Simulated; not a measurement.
## Energy of BN along a strain of the cell

System: BN (C2, 2 atoms in the cell).
Method: DFT PBE, scalar-relativistic, plane waves, PAW, PAW set soft_1, no spin polarisation.

The 6 runs differ only in the geometry, by a strain of the cell at fixed fractional positions. Against run 4, the strain is εxx = η and εzz = η. The structure derives from a Materials Project entry.

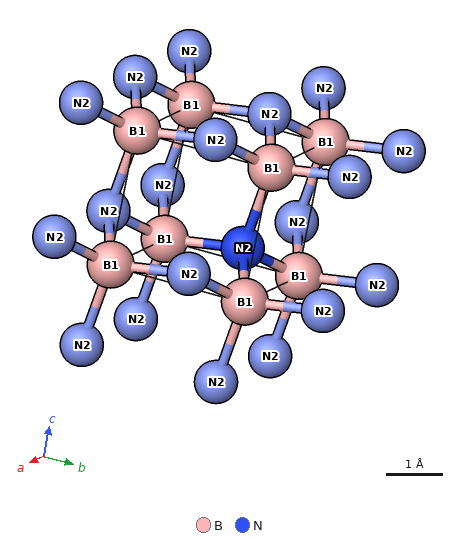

Figure 1. The structure of run 4 (ball-and-stick view of the reduced cell, seen slightly off an axis; neighbours outside the cell are drawn fainter; atoms are numbered from 1 in the order of the input).

## Input of run 4
```yaml
crystal:
  lattice:
    - [0.0, 1.812081026, 1.8361817036]
    - [1.8361817036, 0.0, 1.8361817036]
    - [1.8361817036, 1.812081026, 0.0]
  atoms:
    - { symbol: B, position: [0.0248333266, -0.0248333266, -0.0248333266] }
    - { symbol: "N", position: [0.7308347069, 0.7691652931, 0.7691652931] }
basis:
  ecutwfc: 520.0
kpoints:
  mp_grid: { grid: [12, 12, 12] }
hamiltonian:
  xc: pbe
  pseudopotentials: { kind: paw, paw: { folder: soft_1 } }
scf:
  occupations: { method: gaussian, width: 0.05 }
output:
  forces: true
  stress: true
  eigenvalues: true
```

Command:
```bash
dft run input.yaml --threads 1 --pin off --max-ram 2048MiB --backend cpu --events-out ev --progress --plain --runs-dir out
```

Run 2 differs from it as follows:
```diff
-    - [0.0, 1.812081026, 1.8361817036]
-    - [1.8361817036, 0.0, 1.8361817036]
-    - [1.8361817036, 1.812081026, 0.0]
+    - [0.0, 1.812081026, 1.7636984626]
+    - [1.7636984626, 0.0, 1.7636984626]
+    - [1.7636984626, 1.812081026, 0.0]
```

## Results, with one run withheld

| run | strain parameter η (%) | free energy per atom, from the lowest run given (meV) | pressure (GPa) | gap on the mesh (eV) |
| --- | --- | --- | --- | --- |
| 1 | −5.2600 | 80.87 | 43.28 | 2.91 |
| 2 | −3.9475 | ? | ? | ? |
| 3 | −1.3125 | 0.56 | 7.16 | 3.07 |
| 4 | 0.0000 | 0.00 | −2.49 | 2.91 |
| 5 | 1.3224 | 10.94 | −11.20 | 2.75 |
| 6 | 2.6350 | 32.30 | −18.92 | 2.61 |

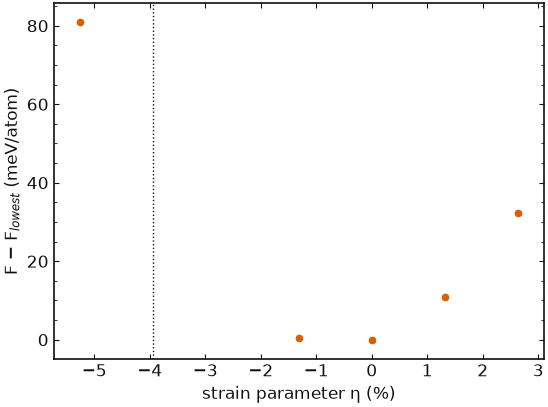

Figure 2. Free energy per atom of the runs given; the dotted line marks run 2.

Fit the runs given and predict run 2.

A cubic polynomial in the coordinate, fitted to the 5 runs given, misses them by at most 0.01 meV per atom. With x = η + 0.5230, it reads F = −1.2033 + 0.50938 x + 3.4248 x² − 0.071847 x³ (meV per atom). At run 2 it gives 40.10 meV per atom, and the run itself gives 39.98. The fit has its minimum at η = −0.5972 %. The gap on the mesh lies between 2.61 eV (run 6) and 3.07 eV (run 3); run 2 has 2.97 eV. These are gaps of this functional on this mesh, which can miss the band edges; they aren't the measured gap.

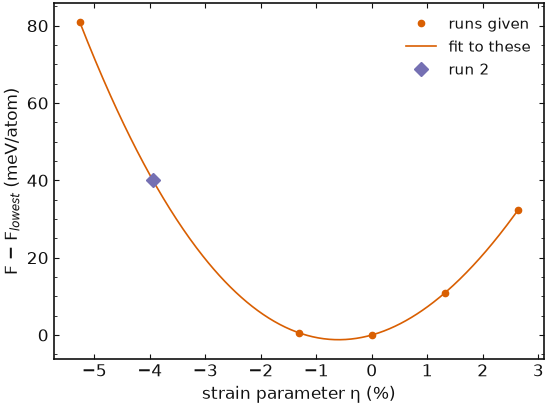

Figure 3. The fit and the withheld run.

## Output, shortened to warnings, some set-up lines, iterations and results (run 2)
```
Basis set: ecut = 520 eV, 315 PW (Γ), exchange–correlation on 40×40×40 points (8 copies of the dense FFT grid, shifted against one another)
Symmetry: 2 space group operations
k-points: 476 of 1728 (time reversal used)
Initial density: superposition of atomic densities (chi_scale 0.1, normalization cell, long waves kept (reshape's long-wave potential 0.00 eV rms))
[...]
SCF iter   1: F=—  HF=-542.706938 eV  |F-HF|=—  |Δ(HF+E_count)|=         —  Δρ=1.63e-1  dr2=2.36e0  ethr=3.10e-3  ⟨swp⟩=4.3  Hψ=24510  notcnv=0
SCF iter   2: F=—  HF=-541.972872 eV  |F-HF|=—  |Δ(HF+E_count)|=   7.34e-1  Δρ=6.77e-2  dr2=2.76e-1  ethr=3.10e-3  ⟨swp⟩=2.0  Hψ=11370  notcnv=0
SCF iter   3: F=—  HF=-541.916058 eV  |F-HF|=—  |Δ(HF+E_count)|=   5.68e-2  Δρ=2.44e-2  dr2=3.84e-2  ethr=3.10e-3  ⟨swp⟩=3.0  Hψ=7174  notcnv=0
SCF iter   4: F=—  HF=-541.912615 eV  |F-HF|=—  |Δ(HF+E_count)|=   3.44e-3  Δρ=3.19e-3  dr2=3.94e-4  ethr=4.80e-4  ⟨swp⟩=3.0  Hψ=7617  notcnv=0
SCF iter   5: F=—  HF=-541.912770 eV  |F-HF|=—  |Δ(HF+E_count)|=   1.55e-4  Δρ=2.73e-4  dr2=3.73e-6  ethr=4.92e-6  ⟨swp⟩=2.0  Hψ=5490  notcnv=0
SCF iter   6: F=—  HF=-541.912768 eV  |F-HF|=—  |Δ(HF+E_count)|=   1.41e-6  Δρ=2.11e-5  dr2=1.30e-8  ethr=1.25e-9  ⟨swp⟩=4.1  Hψ=23000  notcnv=0
SCF iter   7: F=-541.912768 eV  HF=-541.912768 eV  |F-HF|=9.91e-10  |Δ(HF+E_count)|=   2.03e-8  Δρ=4.41e-6  dr2=7.14e-10  ethr=1.62e-10  ⟨swp⟩=1.5  Hψ=11634  notcnv=0
SCF 1 converged in 7 iterations: F = -541.912768 eV  dr2 = 7.14e-10
SCF converged after 7 iterations
Free energy (F): -541.912768 eV
Harris-Foulkes:  -541.912768 eV  (|F-HF|=9.91e-10)
Internal energy: -541.912768 eV  (E = F + TS)
E sigma→0 (E₀):  -541.912768 eV
Fermi energy:    14.496962 eV
--- Per-component energies (eV) ---
  E_band       = 30.440383
  E_kinetic    = 186.781174
  E_local      = -155.558260  (includes V_loc(G=0)·N_el)
  E_nonlocal   = 42.724033
  E_hartree    = 48.274408
  E_xc         = -93.927106
  E_vxc        = -116.199166  (∫ρ·V_xc dr)
  E_paw        = -207.092167  (= ΣΔE_a)
  E_vpaw       = -23.855995  (= ΣTr[D̂ρ^β])
  E_aug_tail   = -0.000023  (compensation charges beyond the density's cutoff)
  E_ewald      = -363.114827
  E_smearing   = -0.000000  (= −TS)
  E_closure    = -0.000000  (closes the sum)
  Σ components = -541.912768   (vs F -541.912768, Δ=0.00e0)
--- Forces (eV/Å), atoms counted from 1 ---
  atom   1  B      3.98535796     0.00000000     0.00000000
  atom   2  N     -3.98534115     0.00000000     0.00000000
  max |Σ_I F_I| component: 1.68e-5 eV/Å
--- Stress (GPa, compression-positive) ---
       32.202891       0.000000       0.000000
        0.000000      20.351381       9.231211
        0.000000       9.231202      37.356325
  P = ⅓ Tr σ = 29.9702 GPa (299.702 kbar)
```

Timing: 6 timed runs behind this (PBE single point; inputs of 2 atoms) took 4.8 to 8.7 s of wall time each (median 8.2 s), on one thread of Arm Neoverse V1. The hosts were shared, and the program was a development build.
